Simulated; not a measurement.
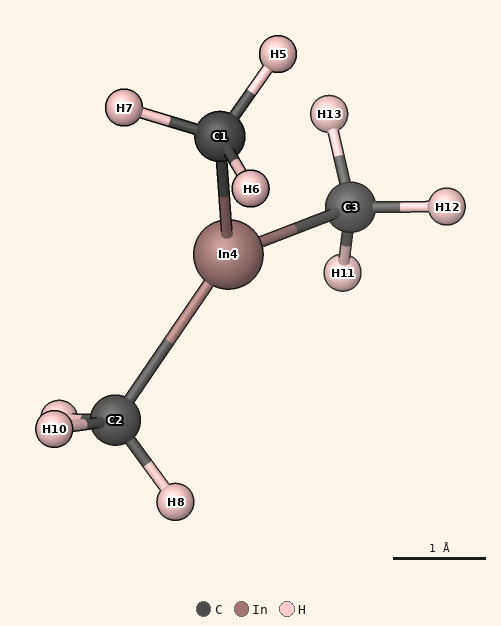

**Figure 1.** The structure (ball-and-stick view, seen at a tilt; atoms are numbered from 1 in the order of the input). Sticks mark near contacts. Bond lengths as drawn: C–H 1.11 Å and C–In 2.19 Å.

# Single-point calculation, with input and output: C3H9In

The run: single-point calculation of C3H9In. Method and program: RKS PBE0-D4/def2-SVP.

The geometry comes from this level: PBE-D4/def2-SVP.

## Input
```yaml
crystal:
  periodic: [false, false, false]
  atoms:
    - {symbol: C, position_ang: [2.193290, -0.015972, -0.014402]}
    - {symbol: C, position_ang: [-1.082870, 1.908370, -0.003769]}
    - {symbol: C, position_ang: [-1.110799, -1.892534, 0.011341]}
    - {symbol: In, position_ang: [-0.000703, -0.000191, -0.006242]}
    - {symbol: H, position_ang: [2.600512, -1.043926, -0.067386]}
    - {symbol: H, position_ang: [2.571509, 0.471725, 0.907542]}
    - {symbol: H, position_ang: [2.571087, 0.567197, -0.878863]}
    - {symbol: H, position_ang: [-1.672011, 1.999438, 0.931946]}
    - {symbol: H, position_ang: [-1.797144, 1.938718, -0.851648]}
    - {symbol: H, position_ang: [-0.396699, 2.773735, -0.078868]}
    - {symbol: H, position_ang: [-2.205335, -1.731834, -0.026920]}
    - {symbol: H, position_ang: [-0.863921, -2.459822, 0.932226]}
    - {symbol: H, position_ang: [-0.806917, -2.514926, -0.854959]}
basis:
  gaussian: {orbitals: def2-SVP, initial_orbitals: start.molden}
hamiltonian: {xc: pbe0, dispersion: d4}
output: {orbitals: {seedname: orbitals}}
```

Launch command:
```bash
dft run in.yaml --threads 2 --pin off --events-out ev --progress --plain --max-ram 4352MiB
```

## The program's output
```
Functional definition: PBE0
  name "PBE0"
  cite "Adamo & Barone, J. Chem. Phys. 110, 6158 (1999) doi:10.1063/1.478522"
  cite "Perdew, Burke & Ernzerhof, Phys. Rev. Lett. 77, 3865 (1996) doi:10.1103/PhysRevLett.77.3865"
  parent pbe
  parameter a = 0.25
  parameter kappa = 0.804
  parameter beta = 0.06672455060314922
  exchange = (1 - a)*pbe_x(kappa = kappa, mu = beta*pi^2/3) + a*exact_x
  correlation = pbe_c(beta = beta)
1363 factors; their error is unknown
mean field evaluation 1: about -8292.2865 eV, gradient 1.5e2 eV
mean field evaluation 2: about -8336.1266 eV, gradient 7.3e1 eV
mean field evaluation 4: about -8417.0215 eV, gradient 3.1e1 eV
mean field evaluation 8: about -8424.6744 eV, gradient 1.6e-3 eV
mean field evaluation 16: about -8424.5833 eV, gradient 1.3e-1 eV
mean field -8424.67441917 eV, -309.6010744549 hartree, gradient 1.7e-5 eV, S^2 0.000000; 1 other end points of the search recorded, 0 dependent functions left out
reference -8424.67445430 eV, -309.6010757462 hartree; 24, 24 occupied and 89, 89 virtual orbitals, 1363 factors
Total energy: -8424.84975777 eV, -309.6075180297 hartree
```

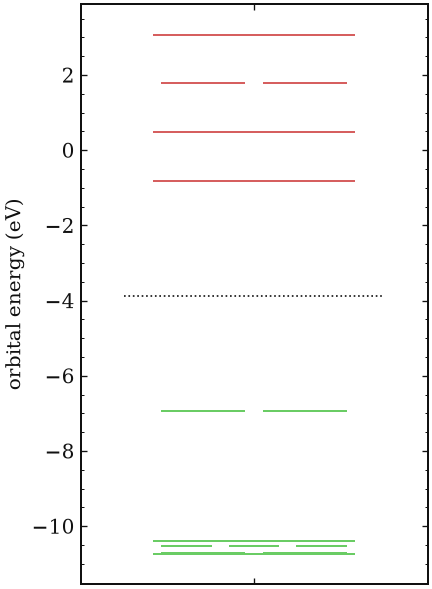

**Figure 2.** Orbital energies near the frontier; the dotted line parts filled from empty levels, and levels within 0.02 eV of each other stand side by side. Highest filled −6.94 eV, lowest empty −0.82 eV, 6.12 eV apart.

## Key numbers

- outcome: converged
- total energy: −8424.8498 eV
- mean-field energy: −8424.6745 eV
- dispersion energy: −0.1753 eV
- SCF solution under orbital rotations: stable
- HOMO: −6.94 eV
- LUMO: −0.82 eV
- hardware: 2 threads of Intel Xeon, 54 GiB of memory available, shared host
- wall time: 2.5 s (CPU time 4.7 s)
- peak memory: 0.26 GiB
